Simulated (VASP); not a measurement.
**A VASP study of EuMg2Bi2 (PBEsol + U): structure first, properties next**

Aim: relax EuMg2Bi2 with PBEsol + U, compute its properties on that cell and hold them against experiment. The steps: first try, full relaxation (PBEsol + U), single point with fields (PBEsol + U), bands along the symmetry lines (PBEsol + U), density of states (PBEsol + U), zone-centre phonons (PBEsol + U) and independent-particle dielectric function (PBEsol + U). The start is a cell from a database of measured crystal structures.

Program: VASP 6.6.1. Level of theory: PBEsol, DFT+U (Eu f 7 eV), spin-polarised from a ferromagnetic start (one magnetic atom a cell); plane waves and PAW (Eu, Mg, Bi_d), in the first sound run; inputs show where later runs differ. Results are calculated unless marked as measured.

The experiments to compare with:

For EuMg2Bi2, trigonal CaAl2Si2-type (self-flux grown single crystal), “Zero-field magnetic ground state of EuMg2Bi2” (2020, arxiv:2009.06880) quotes earlier work: lattice constant a (a, hexagonal cell) 4.7724 ± 0.0003 Å [quoted from earlier work; measurement temperature not stated]; lattice constant c (c, hexagonal cell) 7.8483 ± 0.0005 Å [quoted from earlier work; measurement temperature not stated].

### 1. Starting point

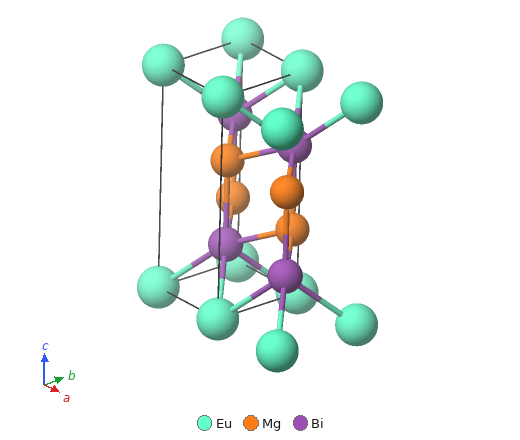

The cell as given, slightly off an axis (europium green, magnesium orange, bismuth purple). 2×1×1 cells are drawn. Bonds to atoms that aren't drawn are left out. Some periodic images of atoms are drawn too.

Coordinates:

```xyz
5
Lattice="4.7716 0.0000 0.0000 -2.3858 4.1323 0.0000 0.0000 0.0000 7.8365" Properties=species:S:1:pos:R:3 pbc="T T T"
Eu    0.0000    0.0000    0.0000
Mg    2.3858    1.3774    4.9182
Mg    0.0000    2.7549    2.9183
Bi    2.3858    1.3774    1.9585
Bi    0.0000    2.7549    5.8780
```

### 2. First try

This run is made with a changed input; what comes of it follows.

File INCAR:

```
SYSTEM = EuMg2Bi2
PREC = Accurate
ENCUT = 450
EDIFF = 1E-06
NELM = 74
ISMEAR = 1
SIGMA = 0.2
LREAL = .FALSE.
ALGO = Normal
GGA = QQ
NBANDS = 34
ISPIN = 2
MAGMOM = 7 0 0 0 0
LDAU = .TRUE.
LDAUTYPE = 2
LDAUL = 3 -1 -1
LDAUU = 7 0 0
LDAUJ = 0 0 0
LDAUPRINT = 1
LASPH = .TRUE.
LMAXMIX = 6
AMIX = 0.2
BMIX = 1E-04
AMIX_MAG = 0.8
BMIX_MAG = 1E-04
LORBIT = 11
LWAVE = .FALSE.
LCHARG = .FALSE.
KPAR = 4
IBRION = 2
NSW = 30
ISIF = 3
EDIFFG = -0.01
```

File POSCAR:

```
EuMg2Bi2
1.0
    4.7716000000      0.0000000000      0.0000000000
   -2.3858000000      4.1323268167      0.0000000000
    0.0000000000      0.0000000000      7.8365000000
Eu Mg Bi
1 2 2
Direct
    0.0000000000      0.0000000000      0.0000000000
    0.6666666667      0.3333333333      0.6276000000
    0.3333333333      0.6666666667      0.3724000000
    0.6666666667      0.3333333333      0.2499200000
    0.3333333333      0.6666666667      0.7500800000
```

File KPOINTS:

```
Automatic mesh
0
Gamma
6 6 3
0 0 0
```

The projector-augmented-wave data sets are Eu, Mg and Bi_d (PBE family, release 64).

The run is started by

```console
> mpirun -np 4 vasp_std
```

The log of the run:

```text
[banner, memory and clock lines left out]
running    4 mpi-ranks, on    1 nodes
[...]
|                                                                             |
|     EEEEEEE  RRRRRR   RRRRRR   OOOOOOO  RRRRRR      ###     ###     ###     |
|     E        R     R  R     R  O     O  R     R     ###     ###     ###     |
|     E        R     R  R     R  O     O  R     R     ###     ###     ###     |
|     EEEEE    RRRRRR   RRRRRR   O     O  RRRRRR       #       #       #      |
|     E        R   R    R   R    O     O  R   R                               |
|     E        R    R   R    R   O     O  R    R      ###     ###     ###     |
|     EEEEEEE  R     R  R     R  OOOOOOO  R     R     ###     ###     ###     |
|                                                                             |
|     Error: One of the selected functionals does not exist.                  |
|                                                                             |
|       ---->  I REFUSE TO CONTINUE WITH THIS SICK JOB ... BYE!!! <----       |
|                                                                             |

1
1
1
1
```

Elapsed: 4.4 s, on 4 MPI ranks of Intel Xeon Platinum 8488C (Sapphire Rapids), shared host.

The logs omit lines about the potential files and the build; timing stands in the text.

The input was rejected at the start.

VASP's message: “Error: One of the selected functionals does not exist.”. No number of this run is used.

The fault in the input: unknown functional word (GGA = "QQ"). Use a GGA word that VASP lists.

### 3. Full relaxation (PBEsol + U)

Properties are meant for the cell that this level of theory prefers, so cell and atoms are relaxed first (ISIF = 3) until forces and stress are small; EDIFFG sets the threshold.

INCAR: that of step 2 with these lines changed.

```diff
@@ -4,3 +4,3 @@
 EDIFF = 1E-06
-NELM = 74
+NELM = 150
 ISMEAR = 1
@@ -9,3 +9,3 @@
 ALGO = Normal
-GGA = QQ
+GGA = PS
 NBANDS = 34
@@ -30,3 +30,3 @@
 IBRION = 2
-NSW = 30
+NSW = 60
 ISIF = 3
```

POSCAR is that of step 2.

KPOINTS is that of step 2.

The run is started by

```console
> mpirun -np 4 vasp_std
```

The log of the run:

```text
[banner, memory and clock lines left out]
running    4 mpi-ranks, on    1 nodes
 distrk:  each k-point on    1 cores,    4 groups
 distr:  one band on    1 cores,    1 groups

 POSCAR found type information on POSCAR EuMgBi
 POSCAR found :  3 types and       5 ions
|                                                                             |
|               ----> ADVICE to this user running VASP <----                  |
|                                                                             |
|     You enforced a specific xc type in the INCAR file but a different       |
|     [... a line on the potential file left out ...]
|     I HOPE YOU KNOW WHAT YOU ARE DOING!                                     |
|                                                                             |

 LDA part: xc-table for (Slater+PW92), standard interpolation
 POSCAR, INCAR and KPOINTS ok, starting setup
 FFT: planning ... GRIDC
 FFT: planning ... GRID_SOFT
 FFT: planning ... GRID
 WAVECAR not read
 entering main loop
       N       E                     dE             d eps       ncg     rms          rms(c)
DAV:   1     0.466674097552E+03    0.46667E+03   -0.21123E+04  3078   0.410E+03
DAV:   2     0.670051818789E+02   -0.39967E+03   -0.37240E+03  3048   0.551E+02
DAV:   3    -0.125729199519E+02   -0.79578E+02   -0.77722E+02  3174   0.207E+02
DAV:   4    -0.193008976868E+02   -0.67280E+01   -0.66949E+01  4270   0.588E+01
DAV:   5    -0.198702429698E+02   -0.56935E+00   -0.56851E+00  4384   0.138E+01    0.327E+01
DAV:   6    -0.259972168791E+02   -0.61270E+01   -0.22272E+00  3788   0.183E+01    0.157E+01
DAV:   7    -0.259916325864E+02    0.55843E-02   -0.16194E+00  3944   0.220E+01    0.108E+01
DAV:   8    -0.259529343452E+02    0.38698E-01   -0.27502E-01  4304   0.949E+00    0.987E+00
DAV:   9    -0.259469331071E+02    0.60012E-02   -0.51711E-02  3976   0.122E+00    0.741E+00
DAV:  10    -0.259390475437E+02    0.78856E-02   -0.52654E-02  3632   0.296E+00    0.462E+00
DAV:  11    -0.259412332548E+02   -0.21857E-02   -0.12862E-02  3918   0.978E-01    0.257E+00
DAV:  12    -0.259421645192E+02   -0.93126E-03   -0.50146E-03  4096   0.164E+00    0.754E-01
DAV:  13    -0.259410880059E+02    0.10765E-02   -0.20117E-03  3688   0.638E-01    0.338E-01
DAV:  14    -0.259410534139E+02    0.34592E-04   -0.33295E-04  4168   0.181E-01    0.229E-01
DAV:  15    -0.259409692574E+02    0.84156E-04   -0.25465E-04  3704   0.238E-01    0.278E-01
DAV:  16    -0.259409668693E+02    0.23881E-05   -0.63479E-05  3696   0.105E-01    0.148E-01
DAV:  17    -0.259409685595E+02   -0.16902E-05   -0.21374E-05  4064   0.949E-02    0.433E-02
DAV:  18    -0.259409678009E+02    0.75862E-06   -0.41300E-06  2760   0.224E-02
   1 F= -.25940968E+02 E0= -.25941378E+02  d E =-.259410E+02  mag=     7.0001
 curvature:   0.00 expect dE= 0.000E+00 dE for cont linesearch  0.000E+00
 trial: gam= 0.00000 g(F)=  0.100E-02 g(S)=  0.187E-03 ort = 0.000E+00 (trialstep = 0.100E+01)
 search vector abs. value=  0.119E-02
 bond charge predicted
       N       E                     dE             d eps       ncg     rms          rms(c)
DAV:   1    -0.259398943068E+02    0.10743E-02   -0.34415E-01  3184   0.594E+00    0.364E-01
DAV:   2    -0.259424344585E+02   -0.25402E-02   -0.28616E-02  3936   0.222E+00    0.192E-01
DAV:   3    -0.259423098869E+02    0.12457E-03   -0.38497E-04  3680   0.236E-01    0.155E-01
DAV:   4    -0.259421423791E+02    0.16751E-03   -0.12830E-04  4208   0.288E-01    0.777E-02
DAV:   5    -0.259420466639E+02    0.95715E-04   -0.86731E-05  3664   0.238E-01    0.431E-02
DAV:   6    -0.259420227237E+02    0.23940E-04   -0.63845E-05  4256   0.179E-01    0.314E-02
DAV:   7    -0.259420235303E+02   -0.80659E-06   -0.17800E-05  3496   0.367E-02    0.524E-02
DAV:   8    -0.259420228614E+02    0.66889E-06   -0.86315E-07  1688   0.180E-02
   2 F= -.25942023E+02 E0= -.25942431E+02  d E =-.105506E-02  mag=     7.0002
[...]
3 F= -.25943614E+02 E0= -.25944014E+02  d E =-.264588E-02  mag=     7.0002
[...]
4 F= -.25943654E+02 E0= -.25944053E+02  d E =-.268648E-02  mag=     7.0002
[...]
5 F= -.25943672E+02 E0= -.25944104E+02  d E =-.179652E-04  mag=     7.0006
 trial-energy change:   -0.000018  1 .order    0.000010   -0.000392    0.000411
 step:   0.9318(harm=  0.8437)  dis= 0.00074  next Energy=   -25.943764 (dE=-0.110E-03)
 bond charge predicted
       N       E                     dE             d eps       ncg     rms          rms(c)
DAV:   1    -0.259466551306E+02   -0.29837E-02   -0.60413E-02  3516   0.479E+00    0.220E+00
DAV:   2    -0.259448038617E+02    0.18513E-02   -0.63399E-03  4266   0.201E+00    0.740E-01
DAV:   3    -0.259440679248E+02    0.73594E-03   -0.12722E-03  3694   0.936E-01    0.464E-01
DAV:   4    -0.259438355337E+02    0.23239E-03   -0.62037E-04  4008   0.482E-01    0.273E-01
DAV:   5    -0.259438226595E+02    0.12874E-04   -0.64073E-05  3984   0.916E-02    0.172E-01
DAV:   6    -0.259437732540E+02    0.49405E-04   -0.57406E-05  4084   0.942E-02    0.215E-01
DAV:   7    -0.259437494989E+02    0.23755E-04   -0.85928E-05  4036   0.150E-01    0.466E-02
DAV:   8    -0.259437485492E+02    0.94975E-06   -0.31088E-05  4320   0.994E-02    0.104E-01
DAV:   9    -0.259437495243E+02   -0.97507E-06   -0.47438E-06  2786   0.160E-02
   6 F= -.25943750E+02 E0= -.25944166E+02  d E =-.952422E-04  mag=     7.0004
 curvature:  -0.48 expect dE=-0.529E-05 dE for cont linesearch -0.788E-06
 trial: gam=-0.05323 g(F)=  0.263E-05 g(S)=  0.833E-05 ort = 0.207E-04 (trialstep = 0.157E+01)
 search vector abs. value=  0.949E-05
 reached required accuracy - stopping structural energy minimisation
```

The job ended after 4.4 min (4 MPI ranks; peak memory 1.7 GiB; 17 min of CPU time).

(Continued in part 2 of 7.)

[Lines on the potential files, build, host, timing and source positions are cut from VASP's logs without a mark.]

[Logs are printed without paths, hosts, clocks, repeated set-up lines and the standing remarks that a program may print on its own settings, such as how far it seeks lower states.]

[Hosts, paths, dates, database ids (printed as entryN), source tags and the programs' standing remarks are cut or masked in the printed files.]

[A measured line is paired with the nearest computed mode of its activity, which favours agreement.]

[In band tables of VASP the shares of atoms and orbitals are scaled to a sum of 1 inside the atoms' spheres.]
